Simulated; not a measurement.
System: W2O5.

Input

```
crystal:
  lattice:
    - [4.03413, 0.0, 0.0]
    - [0.0, 12.912639, 0.0]
    - [0.0, 0.0, 3.868304]
  atoms:
    - { symbol: W, position: [0.5, 0.348882, 0.517361], spin: 1.0 }
    - { symbol: W, position: [0.0, 0.151118, 0.482639], spin: 1.0 }
    - { symbol: W, position: [0.0, 0.848882, 0.482639], spin: 1.0 }
    - { symbol: W, position: [0.5, 0.651118, 0.517361], spin: 1.0 }
    - { symbol: O, position: [0.0, 0.316943, 0.49373] }
    - { symbol: O, position: [0.5, 0.183057, 0.50627] }
    - { symbol: O, position: [0.5, 0.816943, 0.50627] }
    - { symbol: O, position: [0.0, 0.683057, 0.49373] }
    - { symbol: O, position: [0.5, 0.653981, 0.009055] }
    - { symbol: O, position: [0.0, 0.846019, 0.990945] }
    - { symbol: O, position: [0.0, 0.153981, 0.990945] }
    - { symbol: O, position: [0.0, 0.0, 0.484818] }
    - { symbol: O, position: [0.5, 0.5, 0.515182] }
    - { symbol: O, position: [0.5, 0.346019, 0.009055] }
magnetization:
  spin_polarized: true
kpoints:
  mp_grid: { grid: [8, 3, 9] }
scf:
  occupations: { method: fermi_dirac, width: 0.05 }
hamiltonian:
  xc: pbesol
  pseudopotentials: { kind: paw, frozen_core: stored }
output:
  forces: true
  stress: true
  populations: true
  efg: { quadrupole_moments_barn: { O: -0.02558 } }
  write_density: true
  write_potential: true
  elf: true
  volumetric_format: npy
```

Launched as:

```sh
dft run input.yaml --threads 1 --pin off --max-ram 3072MiB --backend cpu --events-out ev --progress --plain --runs-dir out
```

Below, planes, directions and counts refer to the conventional cell (a = 4.03 Å, b = 12.91 Å, c = 3.87 Å, α = 90.00°, β = 90.00°, γ = 90.00°).

Space group Pmmn; a structure from a database of computed crystals, not necessarily the ambient phase; not relaxed (largest force 1.1 eV/Å); computed pressure about −18 GPa in this cell; spin-polarised.

These are results of DFT, PBEsol, plane-wave PAW, default files, scalar-relativistic, frozen cores, not measurements.

What will maps of the valence pseudo-density and electron localisation function show?

Answer. W–O (1.90 Å): ρ at the midpoint is about 1.1 e/Å³; the ELF peaks at about 0.80 in the valence shell of O, 0.5 Å from its nucleus, and drops to about 0.20 between the two atoms.
W–O (1.97 Å): ρ is about 0.93 e/Å³ halfway; the ELF peaks at about 0.85 in the valence shell of O, 0.6 Å from its nucleus, and drops to about 0.20 between the two atoms.
W–O (2.14 Å): the density is about 0.62 e/Å³ at the midpoint; the ELF peaks at about 0.85 in the valence shell of O, 0.6 Å from its nucleus, and is about 0.15 at the midpoint.

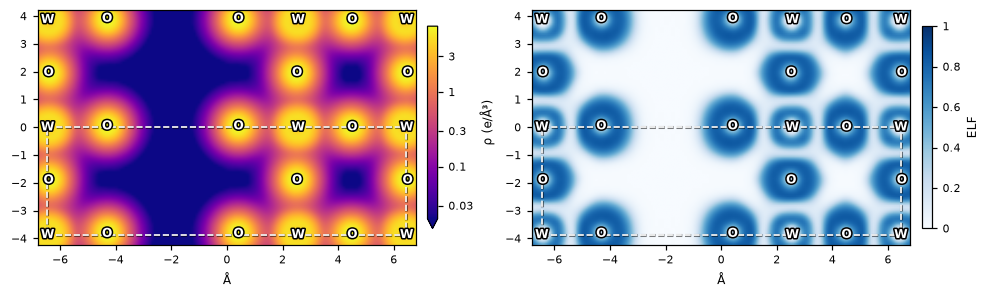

Computed valence pseudo-density and electron localisation function on the (100) plane of the conventional cell, in this order. 

The density is the valence pseudo-density of a PAW calculation; it isn't the true density close to the nuclei.

The run behind this (14 atoms in its input) needed 1.7 min (wall time) on one thread of Intel Xeon 6975P-C (Granite Rapids), with a peak memory of 1.2 GiB. The host was shared with other jobs. The program was a development build.
